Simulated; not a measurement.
# The complex C_Si-V_C in SiC (F-43m) at charge +1, part 2 of 2

One charge state (+1) of a complex in SiC (F-43m), run in a cell of 64 host atoms with 1 site emptied and 1 C put on a site of the host.

Plane-wave PAW DFT, LDA; relaxation and single points of a defect supercell at fixed charge in a uniform background.

So far: Starting point; Geometry, LDA.

## 2. Geometry, LDA (continued)

Level of this step: plane-wave PAW DFT, LDA; relaxation of all atoms of a defect supercell at fixed charge in a uniform background.

The steps of the relaxation:

```csv
step,energy less that of the first step (eV),largest force component (eV/Å)
1,0.0000,2.8667
2,-2.5205,2.0974
3,-4.5063,1.3532
4,-4.8827,0.6108
5,-4.9365,0.0863
6,-4.9382,0.0139
7,-4.9383,0.0035
```

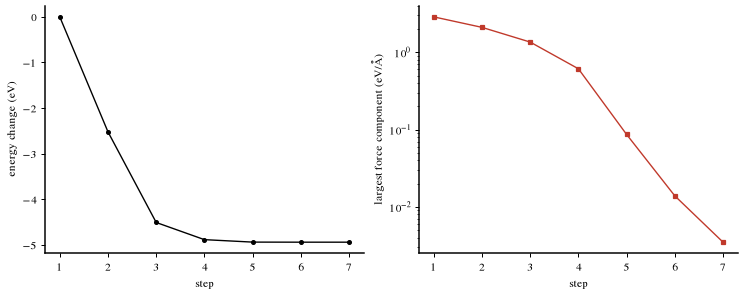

Energy and largest force along the relaxation.

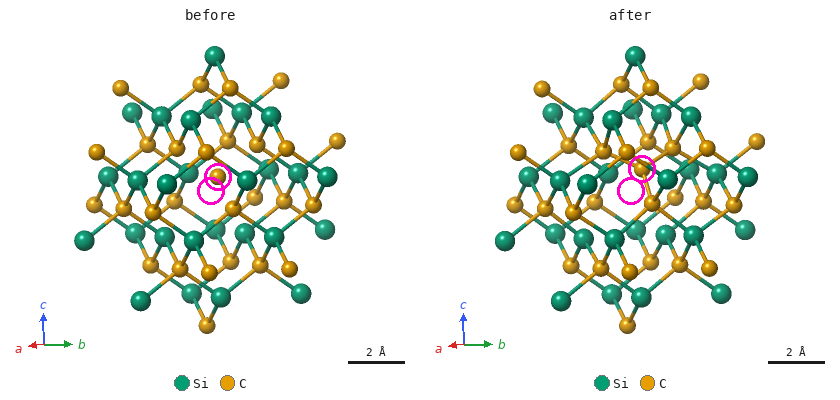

Before and after: the atoms that start within 5 Å of the centre. C56, which moves most, is ringed if it is among them. A ring with no atom in it marks the empty centre.

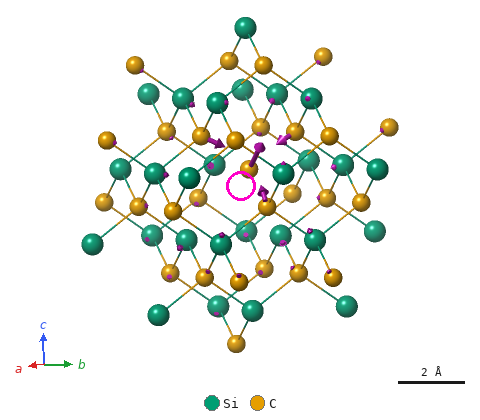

Displacements in the relaxation from the typed sites near the centre, exaggerated, the mean shift taken out; the longest in the cell stands for 0.52 Å. A ring marks the centre wherever it is empty.

The atoms that moved most (Å, from the sites as typed, ahead of the random displacement, the mean shift of all atoms taken out):

```csv
atom,dx,dy,dz,length
C56,0.302,0.302,-0.302,0.523
C52,-0.105,0.189,0.105,0.240
C30,0.189,-0.105,0.105,0.240
C45,-0.105,-0.105,-0.189,0.240
Si33,-0.009,-0.059,0.059,0.084
Si11,-0.059,-0.010,0.058,0.084
Si18,-0.059,-0.058,0.010,0.084
Si41,-0.011,-0.041,-0.059,0.072
```

The largest force component ends at 0.0035 eV/Å, within the tolerance of 0.01 eV/Å. The energy fell by 4.94 eV, counted from the randomly displaced start.

The atoms nearest to the centre after the run:

```csv
atom,distance (Å)
C56,1.461
C45,2.175
C30,2.175
C52,2.178
Si11,2.434
Si18,2.438
Si33,2.438
Si41,3.133
Si26,3.134
Si43,3.135
Si27,3.136
Si50,3.138
Si49,3.139
C14,3.160
C13,3.161
C36,3.163
```

Among the atoms that came to bonding distance: C30–C56 1.53 Å (from 1.87); C45–C56 1.53 Å (from 1.87); C52–C56 1.53 Å (from 1.87).

## 3. Levels and charges at this geometry

Defect states can disperse in a cell of this size, so the energy is taken again at a 2×2×2 shifted mesh, on the relaxed structure. This run also reports how far each state near the gap is spread, and the spin density at the nuclei.

The sampling is now a 2×2×2 shifted mesh.

qp1_M1.point/input.yaml reads:

```yaml
crystal:
  checkpoint: "../qp1_M1.relax_smeared.run"
  host: checkpoint
total_charge: 1
basis:
  ecutwfc: 420
  xc_grid: 2
hamiltonian:
  xc: lda
kpoints:
  mp_grid: { grid: [2, 2, 2], shift: [0.5, 0.5, 0.5] }
magnetization:
  spin_polarized: true
  initial_magnetization: 1
  spin_locking: { lock_magnetization: hard }
scf:
  occupations: { method: fermi_dirac, width: 0.01 }
  max_iter: 60
output:
  forces: true
  eigenvalues: true
  charged_corrections:
    epsilon: 7.06
    static_epsilon: 10.43
    defect_position: [0.4375, 0.4375, 0.4375]
  eigenstates: { localisation: true }
  populations: true
  efg: {}
checkpoint:
  write: "../qp1_M1.point.run"
  compress: false
  write_wavefunctions: false
  write_every: 100000
```

Launch:

```sh
$ dft run input.yaml --threads 4 --pin off --max-ram 9420MiB --backend cpu --events-out ev --progress --plain --runs-dir out
```

Numbers of over 12 decimals in the logs are rounded to 6 here.

The program printed:

```text
[...]
Warning: at least one further symmetry operation maps every atom of the structure, as the run holds it, onto an atom to within 2.19e-5 (fractional), and is not used: no operation is sought that the atoms, as the run holds them, miss by more than 2.00e-5, [...]
crystal.checkpoint: the structure is that of <dir>, a `relax` run, at its step 7: its result, under lda at a charge of 1 e; 63 atoms read, 0 with a starting moment; no density is read with it (checkpoint.read); crystal.structure_sha256 for this input is
[...]
Crystal: 63 atoms, lattice volume = 649.000 Å³
Basis set: ecut = 420 eV, 12797 PW (Γ), exchange–correlation on 120×120×120 points (8 copies of the dense FFT grid, shifted against one another)
Bands: 189, of which v1, the nominal top of the filled ones, is band 126 counted from 1 (125 counted from 0)
Symmetry: 1 space group operations
[...]
k-points: 4 of 8 (time reversal used)
[...]
Starting moments: Σ|m| = 1 μB on 63 of 63 sites
[...]
SCF iter   1: F=—  HF=-26725.082982 eV  |F-HF|=—  |Δ(HF+E_count)|=         —  Δρ=7.73e-2 (↑7.67e-2 ↓7.73e-2)  dr2=1.89e2  dr2_m=1.33e-1  M=1.000 μB ∫|m|=1.003 μB  β_m=0.30  ethr=3.10e-3  ⟨swp⟩=6.0  Hψ=6446  notcnv=0  defer=338
[...]
SCF iter  11: F=-26665.879576 eV  HF=-26665.879576 eV  |F-HF|=2.62e-9  |Δ(HF+E_count)|=  1.09e-11  Δρ=4.22e-7 (↑4.22e-7 ↓3.44e-7)  dr2=4.53e-9  dr2_m=4.21e-11  M=1.000 μB ∫|m|=1.054 μB  ethr=1.04e-11  ⟨swp⟩=3.0  Hψ=3335  notcnv=0
SCF 1 converged in 11 iterations: F = -26665.879576 eV  dr2 = 4.53e-9
[...]
SCF converged after 11 iterations
[...]
Magnetization: 1.0000 μB (126.0000 up, 125.0000 down)
Absolute magnetization: 1.0561 μB (∫|ρ↑−ρ↓|, with the PAW one-centre terms)
[...]
Per-site moments (μB) at R_I (Å): [(0.000816143, 0.771807), (0.000693359, 0.768770), (0.000693109, 0.768773), [... 60 left out ...]
Free energy (F): -26665.879576 eV
[...]
Internal energy: -26665.879576 eV  (E = F + TS)
E sigma→0 (E₀):  -26665.879576 eV
Fermi energy:    10.856834 (↑ 11.020790, ↓ 9.941143) eV
[...]
--- Forces (eV/Å), atoms counted from 1 ---
  atom   1  Si    -0.09956224    -0.10058505     0.10055215
  atom   2  Si    -0.00541815     0.09989272    -0.09958675
  [... 8 atoms left out ...]
  atom  11  Si     0.21522065    -0.31029117    -0.21380848
  [... 6 atoms left out ...]
  atom  18  Si     0.21488554     0.21411253     0.30917374
  [... 7 atoms left out ...]
  atom  26  Si     0.14844858    -0.08358613     0.01134376
  [... 3 atoms left out ...]
  atom  30  C     -0.13468914     0.22024048    -0.22108085
  [... 2 atoms left out ...]
  atom  33  Si    -0.31403694     0.21677483    -0.21713549
  [... 7 atoms left out ...]
  atom  41  Si    -0.01072729    -0.08417370    -0.14927923
  [... 1 atom left out ...]
  atom  43  Si    -0.08490610    -0.01192956    -0.14885571
  [... 1 atom left out ...]
  atom  45  C      0.22011916     0.21994498     0.13466381
  [... 6 atoms left out ...]
  atom  52  C      0.22133002    -0.13591828    -0.22112462
  [... 3 atoms left out ...]
  atom  56  C     -0.24025820    -0.23915877     0.24050248
  [... 7 atoms left out ...]
  max |Σ_I F_I| component: 2.26e-6 eV/Å
--- PAW observables at the nuclei: V_zz in 10²¹ V/m², potentials from the cell's mean, atoms counted from 1 ---
  [... 20 lines on atoms farther from the defect left out ...]
  atom  11  Si V_zz =    +6.754966   η = 0.0837   by run symmetry: allowed
            electrostatic potential = -1362.043028 V   contact ρ = 12690.241113 e/Å³   contact ρ_s (e/Å³): all electrons +0.248926, valence +0.251497
  [... 12 lines on atoms farther from the defect left out ...]
  atom  18  Si V_zz =    +6.751310   η = 0.0839   by run symmetry: allowed
[...]
atom  26  Si V_zz =    -0.989503   η = 0.9036   by run symmetry: allowed
[...]
atom  30  C  V_zz =    +1.307594   η = 0.8510   by run symmetry: allowed
[...]
atom  33  Si V_zz =    +6.780567   η = 0.0829   by run symmetry: allowed
[...]
atom  41  Si V_zz =    -0.990117   η = 0.9021   by run symmetry: allowed
[...]
atom  43  Si V_zz =    -0.989107   η = 0.9065   by run symmetry: allowed
[...]
atom  45  C  V_zz =    +1.307943   η = 0.8502   by run symmetry: allowed
[...]
atom  52  C  V_zz =    +1.307283   η = 0.8511   by run symmetry: allowed
[...]
atom  56  C  V_zz =    +1.118735   η = 0.0007   by run symmetry: allowed
[...]
--- Charged-cell corrections in eV (Makov–Payne, q = +1.000 e, ε = 7.060 of the electrons, 10.430 with the ions) ---
[...]
E_corr1          = +0.334201  (monopole, q²α_M/2εL)
  F Makov-Payne    = n/a  (the rows are of the electrons' constant alone; dft place-levels tells what screens the charge)
[...]
--- Band table (eV; the first three rows and the last of 8) ---
[...]
[... further k-points left out ...]
--- Löwdin populations: 63 sites ---
  site symbol       q [e]    m [muB]
     0     Si      2.9433     0.0042
     1     Si      2.9360     0.0024
  [... 8 atoms left out ...]
    10     Si      3.1441     0.0340
  [... 6 atoms left out ...]
    17     Si      3.1442     0.0340
  [... 7 atoms left out ...]
    25     Si      2.9716     0.0146
  [... 3 atoms left out ...]
    29      C      4.6492     0.0089
  [... 2 atoms left out ...]
    32     Si      3.1433     0.0340
  [... 7 atoms left out ...]
    40     Si      2.9716     0.0146
  [... 1 atom left out ...]
    42     Si      2.9716     0.0147
  [... 1 atom left out ...]
    44      C      4.6492     0.0089
  [... 6 atoms left out ...]
    51      C      4.6492     0.0089
  [... 3 atoms left out ...]
    55      C      3.9564     0.3506
  [... 7 atoms left out ...]
  spilling = 0.009579 (of n_electrons = 251.000000)
```

It took 83 s on 4 threads of Arm Neoverse V1, shared host; peak memory 2.7 GiB; 5.5 min of CPU time.

In the SCF lines HF is the Harris–Foulkes energy and dr2 the Hartree energy of the density residual, in eV; the loop may stop once dr2 is under the threshold and the program's other checks hold. Hψ counts applications of the Hamiltonian.

Under LDA at a 2×2×2 shifted mesh the largest force component on this structure is 0.32 eV/Å, so it isn't at rest in these settings.

States next to the filling edge at the first k-point, on the run's own zero (eigenstates.tsv). The participation number counts the atoms that a state is spread over, of 63; bands count from 0.

```csv
spin,band,energy (eV),occupation,participation,largest share on,share
down,119,8.454,1.00,29.7,C63,0.10
down,120,8.454,1.00,29.7,C63,0.10
down,121,8.719,1.00,43.0,C15,0.04
down,122,8.761,1.00,17.2,Si11,0.12
down,123,8.901,1.00,39.3,C15,0.06
down,124,8.901,1.00,39.2,C39,0.06
down,125,10.934,0.00,12.5,C56,0.25
down,126,11.517,0.00,50.5,Si33,0.06
down,127,11.517,0.00,50.6,Si18,0.05
down,128,11.886,0.00,13.1,Si33,0.23
down,129,11.887,0.00,13.0,Si18,0.19
up,120,8.445,1.00,29.6,C63,0.10
up,121,8.710,1.00,43.0,C15,0.04
up,122,8.712,1.00,17.7,Si11,0.12
up,123,8.890,1.00,39.3,C15,0.06
up,124,8.890,1.00,39.3,C39,0.06
up,125,10.637,1.00,9.5,C56,0.30
up,126,11.494,0.00,47.0,Si33,0.07
up,127,11.494,0.00,47.2,Si18,0.06
up,128,11.831,0.00,42.9,C56,0.10
up,129,11.843,0.00,14.0,Si33,0.22
up,130,11.844,0.00,14.0,Si18,0.19
```

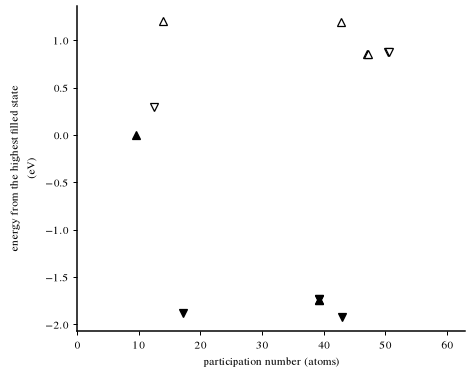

States next to the filling edge at the first k-point: energy against spread. Filled marks are occupied, open marks empty; triangles up and down are the spins.

Under LDA at the first k-point of a 2×2×2 shifted mesh, the highest filled state is spin up, spread over 10 of 63 atoms, and the lowest empty one, 0.30 eV above it, is spin down, spread over 12 of 63 atoms.

Valence electrons by atom (Löwdin), nearest atoms first, with the excess over far atoms of the same element, which can also hold differences between inequivalent host sites (the log counts sites from 0):

```csv
atom,distance from the centre (Å),electrons,excess
C56,1.46,3.956,-0.996
C45,2.17,4.649,-0.303
C30,2.18,4.649,-0.303
C52,2.18,4.649,-0.303
Si11,2.43,3.144,0.195
Si18,2.44,3.144,0.195
Si33,2.44,3.143,0.194
Si41,3.13,2.972,0.023
```

The largest moments in the atoms' spheres: C56 0.15, C55 0.01, C47 0.01, C31 0.01, Si59 0.01, Si57 0.01 μB.

Contact couplings A = (2/3) μ0 ge μB gN μN ρs / (2S h), for each element's most abundant magnetic isotope:

```csv
atom,isotope,distance from the centre (Å),contact spin density (e/Å³),A (MHz)
Si59,29Si,3.88,0.348,-45.8
Si57,29Si,3.87,0.348,-45.8
Si58,29Si,3.87,0.347,-45.8
C55,13C,5.37,0.218,36.3
C47,13C,5.36,0.218,36.3
C31,13C,5.36,0.218,36.3
Si18,29Si,2.44,0.249,-32.8
Si11,29Si,2.43,0.249,-32.8
Si33,29Si,2.44,0.248,-32.7
C56,13C,1.46,0.129,21.5
```

From the caveats of place-levels on the LDA run of this state at a 2×2×2 shifted mesh, each cut to its opening words:

- charge +1 (1 μB): it parts from the run at its places by a charge that spreads by about 2.3 Å along one vector (1.5 Å or more is wide), by its potential at epsilon 7.06, taken [...]
- charge +1 (1 μB): the host's ions (past the first shell or, of a walk that freed a part, those that it held) aren't shown at rest: they stand up to 0.073 Å off their sites, 2.51 [...]
- charge +1 (1 μB): its displacements don't fall off away from the defect: farther atoms stand 0.018 Å off the host's places

## 4. Results

| Item | Value |
| --- | --- |
| charge | +1 |
| total moment | 1.00 μB, locked in the input |
| energy gained in the first finished relaxation of this state as set up | 4.94 eV, from the randomly displaced start |
| largest displacement from the ideal sites | 0.52 Å |
| atoms nearest to the centre | C 1.46, C 2.17, C 2.18, C 2.18, Si 2.43, Si 2.44, Si 2.44 Å |
| correction by place-levels, image charge and alignment (LDA) | -0.16 eV |
| highest filled state at the first k-point | spin up, spread over 10 of 63 atoms |
| lowest empty state at the first k-point | 0.30 eV above it, spin down, spread over 12 of 63 atoms |

What this shows: At charge +1 the cell relaxes by 4.94 eV from its start (a figure that depends in part on that start) in its first finished relaxation; after the last one (LDA) atoms stand up to 0.52 Å from the ideal sites; at the first k-point the highest filled state is spread over 10 of 63 atoms and the lowest empty one lies 0.30 eV above it. place-levels (LDA) holds charge +1 at 1 μB, and puts (+1/0) at 1.39 eV (with band filling) above the valence top, with a gap of 1.30 eV. The energy fell by 4.938 eV from the randomly displaced start; against the sites as typed, C56 ends farthest off, by 0.52 Å, once the mean shift is taken out. Against a neutral run at the same places, place-levels reads the difference in charge as wide (2.27 Å where it is widest against the cell, wide from 1.50 Å); the carrier so read can be that of either run. Limits: the images are only 8.7 Å apart; LDA makes the gap too small and tends to spread out bound carriers; force components of up to 0.32 eV/Å remain in a run at the final settings.

[Logs are printed without paths, hosts, clocks, repeated set-up lines and the standing remarks that a program may print on its own settings, such as how far it seeks lower states.]

[Hosts, paths, dates, database ids (printed as entryN), source tags and the programs' standing remarks are cut or masked in the printed files.]

[A defect's name tells the site on which it was built; relaxed atoms can leave that site.]

[For some hosts the program warned that the k-mesh of the response run may be too coarse for force constants and the static dielectric constant; such warnings are not shown here.]
